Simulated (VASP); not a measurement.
# Lattice of YSi across functionals and dispersion corrections, part 3 of 3

How close do the usual functionals, with and without dispersion, come to the cell of YSi? The start is a computed cell from the Materials Project.

VASP 6.6.1, plane waves and PAW; the level of theory is named at each step.

So far. Step 4 (Relaxation with r2SCAN): It ends at 21.74 Å³/atom, +0.1 % from the start, with -0.01 GPa left. The conventional cell has a = 4.274, b = 10.546 and c = 3.859 Å. Step 5 (Relaxation with r2SCAN + rVV10): It ends at 21.60 Å³/atom, -0.5 % from the start, with 0.01 GPa left. The conventional cell has a = 4.263, b = 10.521 and c = 3.852 Å. Against plain r2SCAN, the dispersion term moves a by -0.3 %, b by -0.2 % and c by -0.2 %.

### 6. Relaxation with PBEsol + D3(BJ)

This step: PBEsol with D3(BJ); plane waves and PAW (Y_sv, Si) (VASP 6.6.1).

A dispersion term adds the long-range attraction that semilocal functionals lack. D3 with Becke-Johnson damping keeps a finite attraction at short range.

Input file INCAR:

```
SYSTEM = YSi
PREC = Accurate
ENCUT = 520
EDIFF = 1E-06
NELM = 100
ISMEAR = -1
SIGMA = 0.05
LREAL = .FALSE.
ALGO = Normal
GGA = PS
IVDW = 12
NBANDS = 21
LASPH = .TRUE.
LORBIT = 11
LWAVE = .FALSE.
LCHARG = .FALSE.
KPAR = 4
IBRION = 2
NSW = 60
ISIF = 3
EDIFFG = -0.01
```

Input file POSCAR:

```
YSi
1.0
    2.1432990152     -5.2837738283      0.0000000000
    2.1432990152      5.2837738283      0.0000000000
    0.0000000000      0.0000000000      3.8336549400
Y Si
2 2
Direct
    0.1406278200      0.8593721800      0.2500000000
    0.8593721800      0.1406278200      0.7500000000
    0.4244761200      0.5755238800      0.2500000000
    0.5755238800      0.4244761200      0.7500000000
```

Input file KPOINTS:

```
Automatic mesh
0
Gamma
5 5 5
0 0 0
```

PAW data sets: Y_sv and Si (PBE family, release 64).

Started as:

```sh
$ mpirun -np 4 vasp_std
```

What it wrote:

```text
[... set-up lines as in an earlier step ...]
 entering main loop
       N       E                     dE             d eps       ncg     rms          rms(c)
[... 13 cycles as in an earlier step ...]
   1 F= -.30406019E+02 E0= -.30392715E+02  d E =-.304060E+02
[... from here on, the cycles between the ionic steps are left out ...]
   2 F= -.30436679E+02 E0= -.30423263E+02  d E =-.306600E-01
   3 F= -.30507141E+02 E0= -.30493796E+02  d E =-.101122E+00
   4 F= -.30507123E+02 E0= -.30493776E+02  d E =-.101104E+00
   5 F= -.30508623E+02 E0= -.30495524E+02  d E =-.150024E-02
   6 F= -.30508699E+02 E0= -.30495683E+02  d E =-.157660E-02
   7 F= -.30508766E+02 E0= -.30495754E+02  d E =-.661642E-04
   8 F= -.30508780E+02 E0= -.30495767E+02  d E =-.804696E-04
[...]
reached required accuracy - stopping structural energy minimisation
```

Run time: 58 s. Hardware: 4 MPI ranks of Intel Xeon 6975P-C (Granite Rapids), shared host; peak memory 1.1 GiB.

OUTCAR, selected parts (step 6):

```text
 Edisp (eV)   -1.69829

 Edisp (eV)   -1.69924

  Total      -0.02943     0.00279    -0.02193     0.00000     0.00000     0.00000
  in kB      -0.57817     0.05480    -0.43084     0.00000     0.00000     0.00000
  external pressure =       -0.32 kB  Pullay stress =        0.00 kB

 POSITION                                       TOTAL-FORCE (eV/Angst)
 -----------------------------------------------------------------------------------
      2.08628      3.71079      0.94630         0.000000     -0.002885     -0.000000
      2.08628     -3.71079      2.83891         0.000000      0.002885      0.000000
      2.08628      0.78567      0.94630         0.000000     -0.003692     -0.000000
      2.08628     -0.78567      2.83891         0.000000      0.003692      0.000000
 -----------------------------------------------------------------------------------
    total drift:                               -0.000000     -0.000000     -0.000000

  FREE ENERGIE OF THE ION-ELECTRON SYSTEM (eV)
  ---------------------------------------------------
  free  energy   TOTEN  =       -30.5087798915 eV

  energy  without entropy=      -30.4827539149  energy(sigma->0) =      -30.49576690

[... 2 parts as in an earlier step ...]

[... 2 further parts left out ...]
[key lines of the parts left out:]
E-fermi :   5.7253
```

Dispersion corrections of this kind ignore metallic screening and tend to overbind metals.

It ends at 20.39 Å³/atom, -6.1 % from the start, with -0.03 GPa left. The conventional cell has a = 4.173, b = 10.328 and c = 3.785 Å. Against plain PBEsol, the dispersion term moves a by -1.1 %, b by -1.1 % and c by -1.1 %.

### 7. Starting orbitals for the hybrid

This step: LDA; plane waves and PAW (Y_sv, Si) (VASP 6.6.1).

A hybrid converges badly from random orbitals, so a cheap semilocal run writes a WAVECAR on the same mesh first.

Input file INCAR:

```
SYSTEM = YSi
PREC = Accurate
ENCUT = 520
EDIFF = 1E-05
NELM = 100
ISMEAR = -1
SIGMA = 0.05
LREAL = .FALSE.
ALGO = Normal
GGA = CA
NBANDS = 21
LASPH = .TRUE.
LORBIT = 11
LWAVE = .TRUE.
LCHARG = .FALSE.
KPAR = 4
```

POSCAR is that of step 6.

Input file KPOINTS:

```
Automatic mesh
0
Gamma
4 4 4
0 0 0
```

Started as:

```sh
$ mpirun -np 4 vasp_std
```

What it wrote:

```text
[banner, memory and clock lines left out]
running    4 mpi-ranks, on    1 nodes
 distrk:  each k-point on    1 cores,    4 groups
 distr:  one band on    1 cores,    1 groups

 POSCAR found type information on POSCAR Y Si
 POSCAR found :  2 types and       4 ions
 [... a notice as in an earlier step ...]

 LDA part: xc-table for (Slater(with rela. corr.)+CA(PZ))
 , standard interpolation
 POSCAR, INCAR and KPOINTS ok, starting setup
 FFT: planning ... GRIDC
 FFT: planning ... GRID_SOFT
 FFT: planning ... GRID
 WAVECAR not read
 entering main loop
       N       E                     dE             d eps       ncg     rms          rms(c)
DAV:   1     0.116023675816E+03    0.11602E+03   -0.14450E+04   890   0.133E+03
DAV:   2    -0.206674128581E+02   -0.13669E+03   -0.13131E+03  1033   0.283E+02
DAV:   3    -0.306707210691E+02   -0.10003E+02   -0.98768E+01  1559   0.488E+01
DAV:   4    -0.310318013672E+02   -0.36108E+00   -0.36013E+00  1146   0.980E+00
DAV:   5    -0.310452542455E+02   -0.13453E-01   -0.13448E-01  1329   0.159E+00    0.401E+01
DAV:   6    -0.296540939968E+02    0.13912E+01   -0.35852E+00  1010   0.801E+00    0.281E+01
DAV:   7    -0.295893287069E+02    0.64765E-01   -0.21983E+00  1349   0.656E+00    0.569E+00
DAV:   8    -0.295326494592E+02    0.56679E-01   -0.49280E-01  1018   0.322E+00    0.120E+00
DAV:   9    -0.295316768563E+02    0.97260E-03   -0.24886E-02  1259   0.917E-01    0.302E-01
DAV:  10    -0.295315503654E+02    0.12649E-03   -0.14443E-03  1242   0.250E-01    0.791E-02
DAV:  11    -0.295315351899E+02    0.15176E-04   -0.77149E-05  1146   0.503E-02    0.408E-02
DAV:  12    -0.295315342824E+02    0.90750E-06   -0.98172E-06   717   0.199E-02
   1 F= -.29531534E+02 E0= -.29525599E+02  d E =-.118702E-01
 writing wavefunctions
```

The job ended after 7.4 s (4 MPI ranks; peak memory 0.83 GiB).

From OUTCAR (step 7):

```text
   k-points           NKPTS =     21   k-points in BZ     NKDIM =     21   number of bands    NBANDS=     21

   NELECT =      30.0000    total number of electrons

 E-fermi :   5.1955

 k-point     1 :       0.0000    0.0000    0.0000
  band No.  band energies     occupation
    ...
     10      -0.6393      2.00000
     11       2.5251      2.00000
     12       2.9897      2.00000
     13       3.7025      2.00000
     14       4.0423      2.00000
     15       5.5138      0.00343
     16       6.0542      0.00000
     17       7.0058      0.00000
     18       7.8284      0.00000
     19       7.8592      0.00000
    ...

  Total       -2.6242439     -2.6603018     -2.0351832      0.0000000      0.0000000      0.0000000
  in kB      -48.4222300    -49.0875643    -37.5529525      0.0000000      0.0000000      0.0000000
  external PRESSURE =     -45.0209156 kB  Pullay stress =       0.0000000 kB

 POSITION                                       TOTAL-FORCE (eV/Angst)
 -----------------------------------------------------------------------------------
      2.14330      3.79768      0.95841         0.000000      0.130819     -0.000000
      2.14330     -3.79768      2.87524         0.000000     -0.130819      0.000000
      2.14330      0.79810      0.95841         0.000000      0.059110      0.000000
      2.14330     -0.79810      2.87524         0.000000     -0.059110     -0.000000
 -----------------------------------------------------------------------------------
    total drift:                                0.000000      0.000000      0.000000

  FREE ENERGIE OF THE ION-ELECTRON SYSTEM (eV)
  ---------------------------------------------------
  free  energy   TOTEN  =       -29.5315342824 eV

  energy  without entropy=      -29.5196640556  energy(sigma->0) =      -29.52559917

[... 6 parts as in an earlier step ...]

[... 10 further parts left out ...]
```

At this level the cell is under a tension of 4.5 GPa, so at these settings it is away from equilibrium.

Numbers from this step:

| Property | Result |
| --- | --- |
| SCF cycles | 12 |
| irreducible k-points | 21 |
| free energy (TOTEN) | -29.53 eV |
| energy at zero smearing | -29.53 eV |
| Fermi energy | 5.196 eV |
| pressure | -4.502 GPa |

Force by atom:

```tsv
atom	x (eV/Å)	y (eV/Å)	z (eV/Å)	size
Y1	0.000	0.131	0.000	0.131
Y2	0.000	-0.131	0.000	0.131
Si3	0.000	0.059	0.000	0.059
Si4	0.000	-0.059	0.000	0.059
```

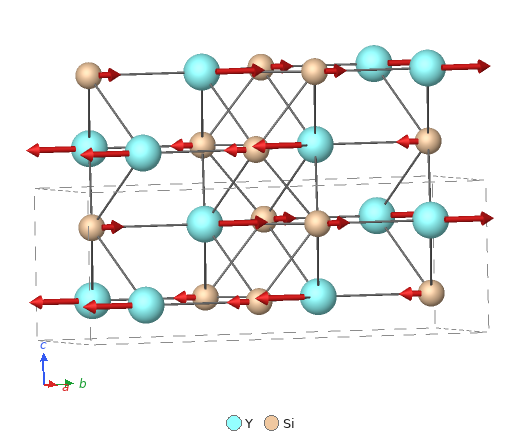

Force as arrows, the longest 0.131 eV/Å. 1×1×2 conventional cells are drawn. Some periodic images of atoms are drawn too.

### 8. Relaxation with HSE06

This step: HSE06; plane waves and PAW (Y_sv, Si) (VASP 6.6.1).

HSE06 mixes in a quarter of exact exchange at short range, at far higher cost; in semiconductors this cures much of the gap error, while metals seldom gain.

Input file INCAR:

```
SYSTEM = YSi
PREC = Accurate
ENCUT = 520
EDIFF = 1E-06
NELM = 100
ISMEAR = -1
SIGMA = 0.05
LREAL = .FALSE.
ALGO = Normal
LHFCALC = .TRUE.
AEXX = 0.25
GGA = PE
HFSCREEN = 0.2
LASPH = .TRUE.
NBANDS = 21
PRECFOCK = Fast
LORBIT = 11
LWAVE = .FALSE.
LCHARG = .FALSE.
KPAR = 4
IBRION = 2
NSW = 60
ISIF = 3
EDIFFG = -0.01
```

POSCAR is that of step 7.

KPOINTS is that of step 7.

The run starts from files that an earlier step left in the folder.

Started as:

```sh
$ mpirun -np 4 vasp_std
```

What it wrote:

```text
[banner, memory and clock lines left out]
running    4 mpi-ranks, on    1 nodes
[...]
LDA part: xc-table for (Slater+PW92), standard interpolation
 found WAVECAR, reading the header
 POSCAR, INCAR and KPOINTS ok, starting setup
[...]
reading WAVECAR
 the WAVECAR file was read successfully
 initial charge from wavefunction
 entering main loop
       N       E                     dE             d eps       ncg     rms          rms(c)
DAV:   1    -0.309529758559E+02   -0.30953E+02   -0.17416E+00   925   0.743E+00    0.459E+00
DAV:   2    -0.309696737217E+02   -0.16698E-01   -0.56184E-02  1104   0.131E+00    0.310E+00
DAV:   3    -0.309644714136E+02    0.52023E-02   -0.54749E-03  1177   0.448E-01    0.196E+00
DAV:   4    -0.309629770259E+02    0.14944E-02   -0.28603E-03  1385   0.248E-01    0.124E+00
[...]
DAV:   8    -0.309624311868E+02    0.11970E-04   -0.10234E-05   950   0.190E-02    0.124E-01
DAV:   9    -0.309624282586E+02    0.29282E-05   -0.33762E-06   853   0.125E-02    0.677E-02
DAV:  10    -0.309624277950E+02    0.46356E-06   -0.10042E-06   626   0.732E-03
   1 F= -.30962428E+02 E0= -.30958734E+02  d E =-.309624E+02
[... from here on, the cycles between the ionic steps are left out ...]
   2 F= -.30964142E+02 E0= -.30960357E+02  d E =-.171409E-02
   3 F= -.30965824E+02 E0= -.30962076E+02  d E =-.339593E-02
   4 F= -.30965820E+02 E0= -.30962071E+02  d E =-.339270E-02
   5 F= -.30966152E+02 E0= -.30962344E+02  d E =-.331384E-03
   6 F= -.30966183E+02 E0= -.30962329E+02  d E =-.362485E-03
   7 F= -.30966194E+02 E0= -.30962354E+02  d E =-.373339E-03
[...]
N       E                     dE             d eps       ncg     rms          rms(c)
```

Run time: 31 min. Hardware: 4 MPI ranks.

The run was cut off at its time limit.

By then 7 ionic steps had been finished.

More ranks or a longer limit would be the way on, or going on from the last geometry.

### 9. The cells as a table

This step: relaxed cells at several levels; plane waves and PAW (VASP 6.6.1).

No new run; the numbers come from the runs before.

Lengths are those of the conventional cell; cost is the wall time of each run, as given at its step, times its ranks, without the set-up around it. Results by level, by row:

```tsv
level	volume (Å³/atom)	change from the start (%)	a (Å)	b (Å)	c (Å)	cost (core minutes)
LDA	20.67	-4.8	4.193	10.37	3.803	3
PBEsol	21.08	-2.9	4.219	10.45	3.827	3.01
r2SCAN	21.74	0.1	4.274	10.55	3.859	7.13
r2SCAN + rVV10	21.6	-0.5	4.263	10.52	3.852	27.7
PBEsol + D3(BJ)	20.39	-6.1	4.173	10.33	3.785	3.87
```

### 10. Results

- volume, LDA: 20.67 Å³/atom
- volume, PBEsol: 21.08 Å³/atom
- volume, r2SCAN: 21.74 Å³/atom
- volume, r2SCAN + rVV10: 21.60 Å³/atom
- volume, PBEsol + D3(BJ): 20.39 Å³/atom

For YSi the levels give volumes between 20.39 Å³/atom (PBEsol + D3(BJ)) and 21.74 Å³/atom (r2SCAN), a spread of 6.6 %, while the cost of the finished runs spans a factor of 9.2. Within 1 % of experiment on every length: PBEsol, r2SCAN and r2SCAN + rVV10. The nearest, r2SCAN + rVV10, took 9.2 times the core time of PBEsol and lowers the largest miss from 0.95 to 0.59 %. Thermal and zero-point expansion, often some tenths of a per cent in length, bear on this order: with the measured lengths lowered by an assumed 0.4 % the nearest becomes PBEsol. The costs hold the number of ionic steps as well as the price of the functional. Adding rVV10 to r2SCAN changes the volume by -0.6 % (a by -0.3 %, b by -0.2 % and c by -0.2 %). Adding D3(BJ) to PBEsol changes the volume by -3.3 % (a by -1.1 %, b by -1.1 % and c by -1.1 %). Pairwise corrections of the D and TS kind ignore the screening in a metal, so they may overbind here. Within 0.02 Å all end in space group Cmcm; the runs can't lower the symmetry of the start. The k-sampling is coarse for a metal, so the Fermi level, pressures and the shape of the cell carry errors. Not obtained: HSE06, because the run hit its time limit. Each is a single relaxation on the plane waves of the start cell, so larger changes of volume carry a basis-set error that was not tested here.

Comparison with the measured values:

```
              quantity  measured              LDA           PBEsol           r2SCAN   r2SCAN + rVV10  PBEsol + D3(BJ)
lattice constant a (Å)      4.26   4.193 (-1.6 %)   4.219 (-1.0 %)   4.274 (+0.3 %)   4.263 (+0.1 %)   4.173 (-2.1 %)
lattice constant b (Å)     10.53  10.370 (-1.5 %)  10.445 (-0.8 %)  10.546 (+0.2 %)  10.521 (-0.1 %)  10.328 (-1.9 %)
lattice constant c (Å)      3.83   3.803 (-0.7 %)   3.827 (-0.1 %)   3.859 (+0.8 %)   3.852 (+0.6 %)   3.785 (-1.2 %)
```

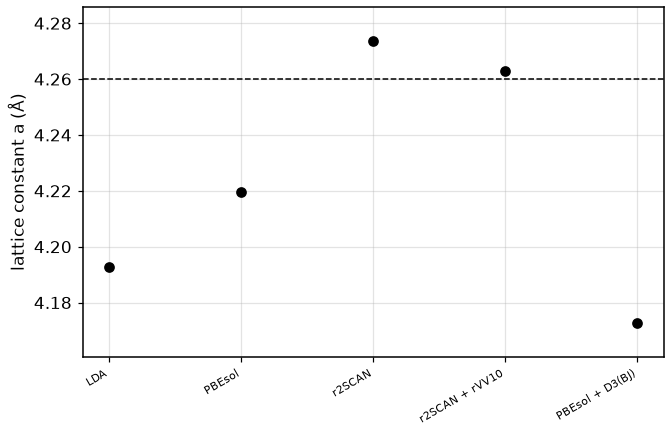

The lattice constant a by level; the dashed line is the measured value.

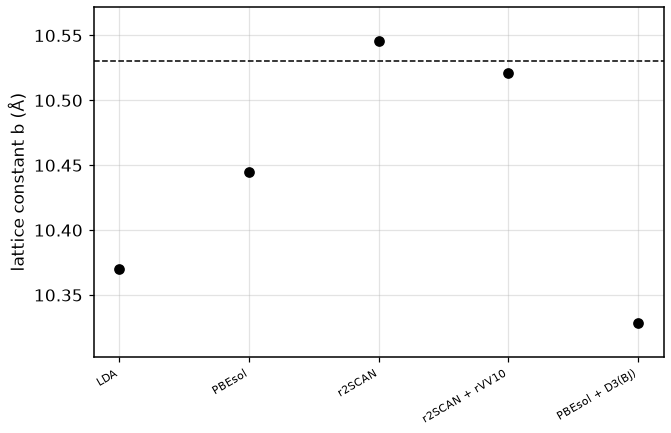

The lattice constant b by level; the dashed line is the measured value.

Measured values from arxiv:2102.04113 (2021).

How well it matches: For the lattice constant a, of the levels listed nearest comes r2SCAN + rVV10 (+0.1 %, good agreement) and farthest PBEsol + D3(BJ) (-2.1 %, a clear miss). For the lattice constant b, of the levels listed nearest comes r2SCAN + rVV10 (-0.1 %, good agreement) and farthest PBEsol + D3(BJ) (-1.9 %, a clear miss). For the lattice constant c, of the levels listed nearest comes PBEsol (-0.1 %, good agreement) and farthest PBEsol + D3(BJ) (-1.2 %, fair agreement). The grades are ours: good and fair within 0.7 and 1.5 % for the lattice constant a, 0.7 and 1.5 % for the lattice constant b and 0.8 and 2 % for the lattice constant c. Zero-point motion and thermal expansion (measured at up to 300 K) are not in the computed lattice constants.

[Lines on the potential files, build, host, timing and source positions are cut from VASP's logs without a mark.]

[Logs are printed without paths, hosts, clocks, repeated set-up lines and the standing remarks that a program may print on its own settings, such as how far it seeks lower states.]

[Hosts, paths, dates, database ids (printed as entryN), source tags and the programs' standing remarks are cut or masked in the printed files.]

[A measured line is paired with the nearest computed mode of its activity, which favours agreement.]

[In band tables of VASP the shares of atoms and orbitals are scaled to a sum of 1 inside the atoms' spheres.]
